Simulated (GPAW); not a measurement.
# Li K ELNES/XANES of LiAl3 (Pm-3m) from DFT

What does one-electron theory with a core hole give for the Li K edge of LiAl3 (Pm-3m)?

Method: X-ray absorption from dipole matrix elements to empty bands, plane-wave PAW LDA, in GPAW 26.7.0.

### 1. Starting point

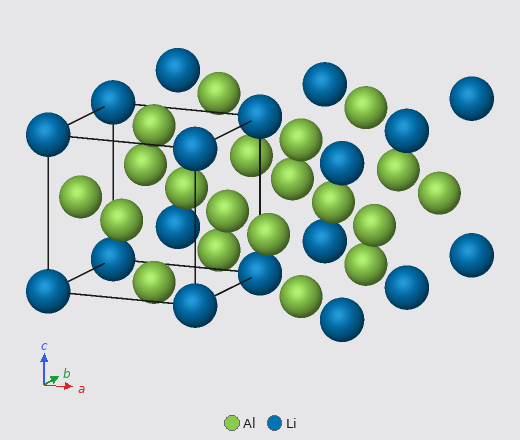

Start, viewed slightly off an axis; aluminium green, lithium blue. 2×2×1 cells are drawn. Some periodic images of atoms are drawn too.

Coordinates:

```cif
data_structure
_symmetry_space_group_name_H-M 'Pm-3m'
_symmetry_Int_Tables_number 221
_cell_length_a 3.9958
_cell_length_b 3.9958
_cell_length_c 3.9958
_cell_angle_alpha 90.000
_cell_angle_beta 90.000
_cell_angle_gamma 90.000
_cell_volume 63.80
loop_
_atom_site_label
_atom_site_type_symbol
_atom_site_symmetry_multiplicity
_atom_site_Wyckoff_symbol
_atom_site_fract_x
_atom_site_fract_y
_atom_site_fract_z
_atom_site_occupancy
Al1 Al 3 c 0.00000 0.50000 0.50000 1
Li1 Li 1 a 0.00000 0.00000 0.00000 1
```

### 2. Ground state of the crystal

The ground state comes first: it tells whether the system has a gap, which decides how the excited electron is treated.

scf.py

```python
import numpy as np
from ase import Atoms
from ase.parallel import parprint, paropen
from gpaw import GPAW, PW, FermiDirac, Mixer, MixerDif, setup_paths
from gpaw.test import gen
setup_paths.insert(0, '.')
gen('Li', name='nch1s', xcname='LDA', corehole=(1, 0, 0), write_xml=True)
from gpaw.mpi import world
world.barrier()

atoms = Atoms('Al3Li',
    cell=[[3.995837, 0, 0],
     [0, 3.995837, 0],
     [0, 0, 3.995837]],
    scaled_positions=[[0, 0.5, 0.5],
     [0.5, 0, 0.5],
     [0.5, 0.5, 0],
     [0, 0, 0]],
    pbc=True)
atoms.calc = calc = GPAW(legacy_gpaw=True, mode=PW(500, force_complex_dtype=True), xc='LDA', setups={3: 'nch1s'},
    kpts={'size': (6, 6, 6), 'gamma': True}, occupations=FermiDirac(0.05),
    charge=0, mixer=Mixer(0.1, 5, 50), maxiter=150,
    convergence={'density': 0.0001, 'eigenstates': 1e-6}, txt='scf.txt')
energy = atoms.get_potential_energy() + calc.get_reference_energy()
ef = calc.get_fermi_level()
out = dict(energy=energy, fermi=ef, forces=atoms.get_forces().tolist())
parprint(f'all-electron energy {energy:.4f} eV, Fermi level {ef:.4f} eV')
ev = np.array([[calc.get_eigenvalues(k, s) for k in range(len(calc.get_ibz_k_points()))] for s in range(calc.get_number_of_spins())])
out['homo'], out['lumo'], out['counts'] = ev[ev < ef].max(), ev[ev > ef].min(), sorted(set((ev < ef).sum((0, 2)).tolist()))
out['filled'] = (ev[:, 0] < ef).sum(1).tolist()
import json
with paropen('out.json', 'w') as f:
    json.dump(out, f)
```

Started as:

```bash
$ OMP_NUM_THREADS=1 mpirun -n 4 gpaw python scf.py
```

Numbers of over 12 decimals in the logs are rounded to 6 here.

The program printed:

```text
Input parameters:
  convergence: {density: 0.0001,
                eigenstates: 1e-06}
  kpts: {gamma: True,
         size: (6, 6, 6)}
  maxiter: 150
  mixer: {backend: pulay,
          beta: 0.1,
          method: separate,
          nmaxold: 5,
          weight: 50}
  mode: {ecut: 500.0,
         force_complex_dtype: True,
         name: pw}
  occupations: {fixmagmom: False,
                name: fermi-dirac,
                width: 0.05}
  setups: {3: nch1s}

Initialize ...

[... PAW data sets ...]

Reference energy: -19934.872727  # eV

Spin-paired calculation

[... convergence settings ...]
Symmetries present (total): 48
  [... symmetry matrices ...]

216 k-points: 6 x 6 x 6 Monkhorst-Pack grid + [1/12,1/12,1/12]
20 k-points in the irreducible part of the Brillouin zone
       k-points in crystal coordinates                weights
   0:     0.00000000    0.00000000    0.00000000          1/216
   1:     0.16666667    0.00000000    0.00000000          6/216
   2:     0.16666667    0.16666667    0.00000000         12/216
   3:     0.16666667    0.16666667    0.16666667          8/216
   4:     0.33333333    0.00000000    0.00000000          6/216
   5:     0.33333333    0.16666667    0.00000000         24/216
   6:     0.33333333    0.16666667    0.16666667         24/216
   7:     0.33333333    0.33333333    0.00000000         12/216
   8:     0.33333333    0.33333333    0.16666667         24/216
   9:     0.33333333    0.33333333    0.33333333          8/216
          ...
  19:     0.50000000    0.50000000    0.50000000          1/216

Wave functions: Plane wave expansion
  Cutoff energy: 500.000 eV
  Number of coefficients (min, max): 1612, 1647
  Pulay-stress correction: 0.000000 eV/Ang^3 (de/decut=0.000000)
  Using FFTW library
  Wavefunction extrapolation:
    Improved wavefunction reuse through dual PAW basis

Occupation numbers: Fermi-Dirac:
  width: 0.0500  # eV

Eigensolver
   Davidson(niter=2)

Densities:
  Coarse grid: 21*21*21 grid
  Fine grid: 42*42*42 grid
  Total Charge: 0.000000

Density mixing:
  Method: separate
  Backend: pulay
  Linear mixing parameter: 0.1
  old densities: 5
  Width of damping distribution: 1.1
  Damping of long wavelength oscillations: 50

[... Hamiltonian set-up ...]
Number of atoms: 4
Number of atomic orbitals: 16
Number of bands in calculation: 10
Number of valence electrons: 10
Bands to converge: occupied

... initialized

Initializing position-dependent things.

Density initialized from atomic densities
Creating initial wave functions:
  10 bands from LCAO basis set

Positions:
   0 Al     0.000000    1.997918    1.997918    ( 0.0000,  0.0000,  0.0000)
   1 Al     1.997918    0.000000    1.997918    ( 0.0000,  0.0000,  0.0000)
   2 Al     1.997918    1.997918    0.000000    ( 0.0000,  0.0000,  0.0000)
   3 Li     0.000000    0.000000    0.000000    ( 0.0000,  0.0000,  0.0000)

Unit cell:
           periodic     x           y           z      points  spacing
  1. axis:    yes    3.995837    0.000000    0.000000    21     0.1903
  2. axis:    yes    0.000000    3.995837    0.000000    21     0.1903
  3. axis:    yes    0.000000    0.000000    3.995837    21     0.1903

  Lengths:   3.995837   3.995837   3.995837
  Angles:   90.000000  90.000000  90.000000

Effective grid spacing dv^(1/3) = 0.1903

iter:   1   -14.947818
iter:   2   -14.942068   -1.87  -0.94
iter:   3   -14.921837   -2.19  -0.98
iter:   4   -14.908651   -3.57  -1.62
iter:   5   -14.907510   -3.74  -1.69
iter:   6   -14.907948c  -4.52  -2.27
iter:   7   -14.907597c  -4.92  -2.33
iter:   8   -14.907594c  -5.67  -2.93
iter:   9   -14.907589c  -7.02c -3.68
iter:  10   -14.907594c  -7.03c -3.50
iter:  11   -14.907594c  -8.67c -5.37c

Converged after 11 iterations.

Dipole moment: (-0.000000, -0.000000, -0.000000) |e|*Ang

Energy contributions relative to reference atoms: (reference = -19934.872727)

Kinetic:        +17.657051
Potential:      -11.423895
External:        +0.000000
XC:             -21.120549
Entropy (-ST):   -0.029289
Local:           -0.005556
SIC:             +0.000000
--------------------------
Free energy:    -14.922238
Extrapolated:   -14.907594

Showing only first 2 kpts
 Kpt  Band  Eigenvalues  Occupancy
  0     3      3.64542    2.00000
  0     4      4.89091    2.00000
  0     5      4.89091    2.00000
  0     6      6.97834    0.00000

  1     3      3.87787    2.00000
  1     4      5.14199    1.99970
  1     5      6.18221    0.00001
  1     6      8.12824    0.00000

Fermi level: 5.58285

No gap
No difference between direct/indirect transitions

Forces in eV/Ang:
  0 Al   -0.00000    0.00000    0.00000
  1 Al    0.00000   -0.00000    0.00000
  2 Al   -0.00000    0.00000   -0.00000
  3 Li    0.00000    0.00000    0.00000
Scalar-relativistic atomic LDA calculation for Li (Lithium, Z=3)
Core hole in 1s state (1s occupation: 2.0)
300 radial gridpoints.
|------------------------------------------------|
|------------------------------------------------|
[... the atom generator's iteration count ...]

Energy contributions:
-------------------------
Kinetic:       +7.239206
XC:            -1.652020
Potential:    -12.922674
-------------------------
Total:         -7.335488

state      eigenvalue         ekin         rmax
-----------------------------------------------
1s^2.0 :    -1.878344     3.502985        0.365
2s^1.0 :    -0.105610     0.233235        3.124
2p^0.0 :    -0.041382     0.137004        3.898
-----------------------------------------------
(units: Bohr and Hartree)

Generating PAW setup
Kinetic energy of the core from tauc = 7.006868
Cutoffs:
rc(s)=2.000
rc(p)=2.000
rc(d)=2.000
rc(vbar)=1.800
rc(comp)=2.000
rc(nct)=2.000

Kinetic energy of the core states: 7.005971
Charge: 0.0
Core electrons: 2.0
Valence electrons: 1.0
Pseudo-core charge: 0.168869
Shape function alpha=2.500
Pseudo-electron charge 1.164086
state    eigenvalue         norm
--------------------------------
2s(1) :    -0.105610     0.995217
*s    :     0.894390
2p(0) :    -0.041382     0.995581
*p    :     0.958618
*d    :     0.000000
--------------------------------

Diagonalizing with gridspacing h=0.050

state   all-electron     PAW
-------------------------------
2s:      -0.105610    -0.105589
2p:      -0.041382    -0.041286
*d:                    0.026692
*f:                    0.061621
-------------------------------
all-electron energy -19949.7803 eV, Fermi level 5.5829 eV
```

Run time: 4.2 s. Hardware: 4 MPI ranks of Intel Xeon Platinum 8488C (Sapphire Rapids), shared host; peak memory 0.17 GiB; 16 s of CPU time.

The mesh shows no gap, so the system is treated as a metal and the core electron is put at the Fermi level (neutral cell).

### 3. Spectrum without a core hole, Li atom 4

This cheap baseline ignores the attraction of the hole: it shows the absorber's empty states as they are in the ground state. The data set with a hole of occupation 0 only carries the core orbital.

The absorber has 12 Al at 2.83 Å (cuboctahedral, site symmetry m-3m).

xas.py

```python
import numpy as np
from ase import Atoms
from ase.parallel import parprint, paropen
from gpaw import GPAW, PW, FermiDirac, Mixer, MixerDif, setup_paths
from gpaw.test import gen
setup_paths.insert(0, '.')
gen('Li', name='nch1s', xcname='LDA', corehole=(1, 0, 0), write_xml=True)
from gpaw.mpi import world
world.barrier()

atoms = Atoms('Al3Li',
    cell=[[3.995837, 0, 0],
     [0, 3.995837, 0],
     [0, 0, 3.995837]],
    scaled_positions=[[0, 0.5, 0.5],
     [0.5, 0, 0.5],
     [0.5, 0.5, 0],
     [0, 0, 0]],
    pbc=True)
atoms.calc = calc = GPAW(legacy_gpaw=True, mode=PW(500, force_complex_dtype=True), xc='LDA', setups={3: 'nch1s'},
    kpts={'size': (9, 9, 9), 'gamma': True}, occupations=FermiDirac(0.1),
    charge=0, mixer=Mixer(0.1, 5, 50), maxiter=150,
    convergence={'density': 0.0001, 'eigenstates': 1e-6}, txt='scf.txt')
energy = atoms.get_potential_energy() + calc.get_reference_energy()
ef = calc.get_fermi_level()
out = dict(energy=energy, fermi=ef, forces=atoms.get_forces().tolist())
parprint(f'all-electron energy {energy:.4f} eV, Fermi level {ef:.4f} eV')
ev = np.array([[calc.get_eigenvalues(k, s) for k in range(len(calc.get_ibz_k_points()))] for s in range(calc.get_number_of_spins())])
out['homo'], out['lumo'], out['counts'] = ev[ev < ef].max(), ev[ev > ef].min(), sorted(set((ev < ef).sum((0, 2)).tolist()))
out['filled'] = (ev[:, 0] < ef).sum(1).tolist()

from ase.units import Ha
from gpaw.xas import dipole_matrix_elements
nb = int(calc.get_number_of_electrons() / 2) + 41
top, nb = nb, nb + 8 + nb // 12
nscf = calc.fixed_density(kpts={'size': (8, 8, 8), 'gamma': True}, nbands=nb,
    convergence={'bands': top, 'eigenstates': 5e-3}, maxiter=60, txt='nscf.txt')
cell = atoms.cell.array
ops = [cell.T @ U.T @ np.linalg.inv(cell.T) for U in nscf.wfs.kd.symmetry.op_scc]
E = np.arange(-25, 34, 0.1)
fwhm = np.interp(E, [4, 25], [0.9, 3.5])
Y, X, zero, highest = 0, 0, 1e9, 1e9
for spin in range(nscf.get_number_of_spins()):
    wfs = nscf.wfs
    mine = wfs.bd.get_slice()  # this rank's bands
    A = dipole_matrix_elements(wfs.setups[3])
    eps = np.zeros((wfs.kd.nibzkpts, nb))
    d = np.zeros((3, A.shape[1], wfs.kd.nibzkpts, nb), complex)
    for kpt in wfs.kpt_u:
        if kpt.s == spin and 3 in kpt.P_ani:
            eps[kpt.k, mine] = kpt.eps_n * Ha
            d[:, :, kpt.k, mine] = (kpt.weight * wfs.nspins / 2) ** 0.5 * np.inner(A, kpt.P_ani[3])
    world.sum(eps)
    world.sum(d)
    T = np.einsum('amkn,bmkn->abkn', d, d.conj()).real
    T = sum(np.einsum('ai,ijkn,bj->abkn', R, T, R) for R in ops) / len(ops)
    empty = eps > ef
    zero, highest = min(zero, eps[empty].min()), min(highest, eps[:, top - 1].min())
    lines = [(eps, T, empty)] if spin == 0 else lines + [(eps, T, empty)]
for eps, T, empty in lines:
    f = np.einsum('aakn->akn', T).reshape(3, -1)
    x = eps.ravel() - zero
    w = np.interp(x, E, fwhm) / 2.35482
    g = np.exp(-0.5 * ((E[:, None] - x) / w) ** 2) / (w * (2 * np.pi) ** 0.5)
    Y = Y + (f * empty.ravel()) @ g.T
    X = X + (f * ~empty.ravel()) @ g.T
out.update(E=E.round(2).tolist(), xas=Y.tolist(), xes=X.tolist(), zero=zero, valid=highest - zero, nk=len(eps), nb=nb)
for i in range(0, len(E), 10):
    parprint(f'{E[i]:7.2f}', *(f'{v:10.3e}' for v in Y[:, i]))
import json
with paropen('out.json', 'w') as f:
    json.dump(out, f)
```

Started as:

```bash
$ OMP_NUM_THREADS=1 mpirun -n 4 gpaw python xas.py
```

The program printed:

```text
Input parameters:
  convergence: {density: 0.0001,
                eigenstates: 1e-06}
  kpts: {gamma: True,
         size: (9, 9, 9)}
  maxiter: 150
  mixer: {backend: pulay,
          beta: 0.1,
          method: separate,
          nmaxold: 5,
          weight: 50}
  mode: {ecut: 500.0,
         force_complex_dtype: True,
         name: pw}
  occupations: {fixmagmom: False,
                name: fermi-dirac,
[...]
*p    :     0.958618
*d    :     0.000000
--------------------------------

Diagonalizing with gridspacing h=0.050

state   all-electron     PAW
-------------------------------
2s:      -0.105610    -0.105589
2p:      -0.041382    -0.041286
*d:                    0.026692
*f:                    0.061621
-------------------------------
all-electron energy -19949.8930 eV, Fermi level 5.5471 eV
[...]
32.00  1.532e-03  1.532e-03  1.532e-03
  33.00  2.029e-03  2.029e-03  2.029e-03
[key lines of the parts left out:]
Converged after 11 iterations.
Dipole moment: (-0.000000, -0.000000, -0.000000) |e|*Ang
Free energy:    -15.040306
Fermi level: 5.54708
```

The job ended after 10 s (4 MPI ranks; peak memory 0.22 GiB; 40 s of CPU time).

The Li K spectrum, Li atom 4, no core hole (energy from the lowest empty level; intensity scaled to a mean of 1 over the first 20 eV):

| E (eV) | intensity |
| --- | --- |
| -2.0 | 0.00 |
| -0.5 | 0.05 |
| 1.0 | 0.35 |
| 2.5 | 0.51 |
| 4.0 | 0.67 |
| 5.5 | 0.65 |
| 7.0 | 0.99 |
| 8.5 | 1.02 |
| 10.0 | 1.29 |
| 11.5 | 0.96 |
| 13.0 | 1.16 |
| 14.5 | 1.24 |
| 16.0 | 1.45 |
| 17.5 | 1.53 |
| 19.0 | 1.31 |
| 20.5 | 0.90 |
| 22.0 | 0.56 |
| 23.5 | 0.43 |
| 25.0 | 0.39 |
| 26.5 | 0.34 |
| 28.0 | 0.29 |
| 29.5 | 0.25 |

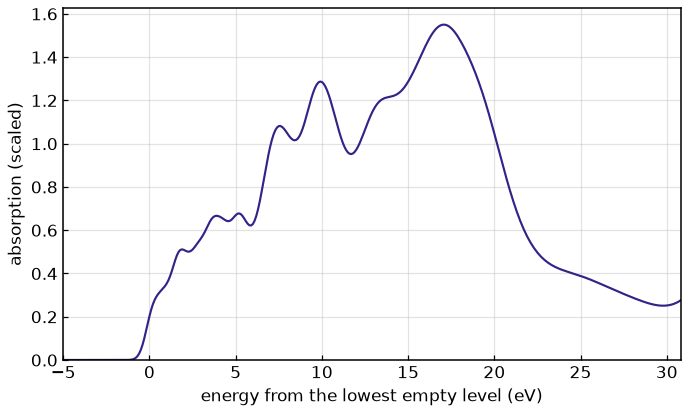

The Li K edge, Li atom 4, no core hole: main maxima at 7.6, 9.9 and 17.1 eV.

Main maxima below 24 eV (height): 5.2 eV (0.68), 7.6 eV (1.08), 9.9 eV (1.29) and 17.1 eV (1.55). A K edge sees empty p states on the absorber.

The same matrix elements for filled bands give the Li K emission of Li atom 4 (ground-state approximation; energy from the lowest empty level, largest value 1):

| E (eV) | emission |
| --- | --- |
| -24.0 | 0.00 |
| -22.5 | 0.00 |
| -21.0 | 0.00 |
| -19.5 | 0.00 |
| -18.0 | 0.00 |
| -16.5 | 0.00 |
| -15.0 | 0.00 |
| -13.5 | 0.00 |
| -12.0 | 0.00 |
| -10.5 | 0.00 |
| -9.0 | 0.10 |
| -7.5 | 0.19 |
| -6.0 | 0.45 |
| -4.5 | 0.50 |
| -3.0 | 0.86 |
| -1.5 | 0.88 |
| 0.0 | 0.20 |
| 1.5 | 0.00 |
| 3.0 | 0.00 |

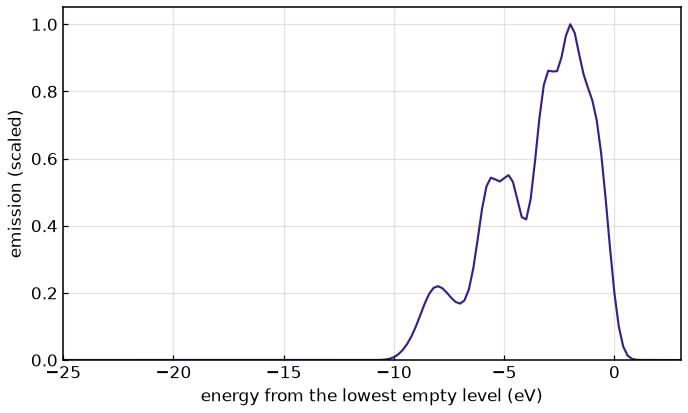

X-ray emission from the filled bands.

Emission maxima: -4.8 eV (0.55) and -2.0 eV (1.00).

### 4. Reference energy of the supercell

The photon energy needs a difference of total energies, so the cell and mesh of the coming hole run are first run without a hole.

Changes to scf.py since step 2:

```diff
@@ -10,13 +10,17 @@
 
-atoms = Atoms('Al3Li',
-    cell=[[3.995837, 0, 0],
-     [0, 3.995837, 0],
-     [0, 0, 3.995837]],
-    scaled_positions=[[0, 0.5, 0.5],
-     [0.5, 0, 0.5],
+atoms = Atoms('Al6Li2',
+    cell=[[3.995837, 0, 3.995837],
+     [0, 3.995837, 3.995837],
+     [-3.995837, 0, 3.995837]],
+    scaled_positions=[[0, 0.5, 0],
+     [0.5, 0.5, 0.5],
+     [0.5, 0, 0],
+     [0, 0, 0.5],
+     [0, 0.5, 0.5],
      [0.5, 0.5, 0],
-     [0, 0, 0]],
+     [0, 0, 0],
+     [0.5, 0, 0.5]],
     pbc=True)
-atoms.calc = calc = GPAW(legacy_gpaw=True, mode=PW(500, force_complex_dtype=True), xc='LDA', setups={3: 'nch1s'},
-    kpts={'size': (6, 6, 6), 'gamma': True}, occupations=FermiDirac(0.05),
+atoms.calc = calc = GPAW(legacy_gpaw=True, mode=PW(500, force_complex_dtype=True), xc='LDA', setups={6: 'nch1s'},
+    kpts={'size': (6, 6, 6), 'gamma': True}, occupations=FermiDirac(0.1),
     charge=0, mixer=Mixer(0.1, 5, 50), maxiter=150,
```

Started as:

```bash
$ OMP_NUM_THREADS=1 mpirun -n 4 gpaw python scf.py
```

The program printed:

```text
Input parameters:
  convergence: {density: 0.0001,
                eigenstates: 1e-06}
  kpts: {gamma: True,
         size: (6, 6, 6)}
  maxiter: 150
  mixer: {backend: pulay,
          beta: 0.1,
          method: separate,
          nmaxold: 5,
          weight: 50}
  mode: {ecut: 500.0,
         force_complex_dtype: True,
         name: pw}
  occupations: {fixmagmom: False,
                name: fermi-dirac,
[...]
--------------------------------
2s(1) :    -0.105610     0.995217
*s    :     0.894390
2p(0) :    -0.041382     0.995581
*p    :     0.958618
*d    :     0.000000
--------------------------------

Diagonalizing with gridspacing h=0.050

state   all-electron     PAW
-------------------------------
2s:      -0.105610    -0.105589
2p:      -0.041382    -0.041286
*d:                    0.026692
*f:                    0.061621
-------------------------------
all-electron energy -39899.6449 eV, Fermi level 5.6183 eV
[key lines of the parts left out:]
Converged after 11 iterations.
Dipole moment: (0.000000, -0.000000, -0.000000) |e|*Ang
Free energy:    -29.966372
Fermi level: 5.61831
```

It took 7.7 s on 4 MPI ranks; peak memory 0.22 GiB; 30 s of CPU time.

Reference energy: -39899.645 eV with the cores included.

(Continued in part 2 of 3.)

[Banner, clock and machine lines of the logs are left out without a mark of their own.]

[Logs are printed without paths, hosts, clocks, repeated set-up lines and the standing remarks that a program may print on its own settings, such as how far it seeks lower states.]

[Hosts, paths, dates, database ids (printed as entryN), source tags and the programs' standing remarks are cut or masked in the printed files.]

[Lists of maxima count a maximum above −3 eV only where it reaches 4 % of the highest in the window and stands out from its surroundings by 2 % of it (1.5 % where it reaches 55 %); shoulders and weaker maxima are passed over, and of the rest the first, up to two pre-edge ones and the few strongest are named.]
